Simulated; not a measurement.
# The band structure of NaCl

Halite (NaCl) in the cubic space group Fm3̄m, a = 5.640 Å. These bands were calculated with the PBE functional (a plane-wave cutoff of 420 eV and 8 × 8 × 8 k-points). Dots are the computed points. Zero is the top of the valence band.

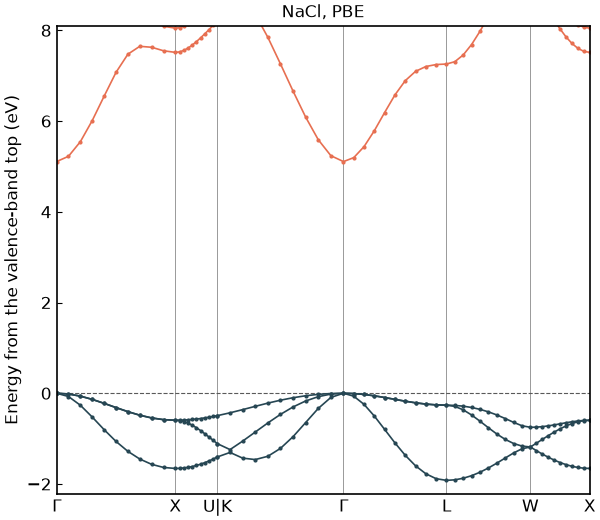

Both band edges lie at Γ on this path. The gap is 5.11 eV and direct on this path, to within 0.01 eV. The uppermost set of filled bands, three in number, spans 1.9 eV on these lines. PBE as a rule gives too small a gap, so the measured one is probably larger.

Cost of the run (SCF and bands, PBE, NaCl, 2 atoms, k-mesh 8×8×8, cutoff 420 eV): 6.7 s of wall time on 1 × NVIDIA H100 80GB HBM3 (shared by up to 6 runs) with 3 threads of AMD EPYC 7R13 (Zen 3), shared host.
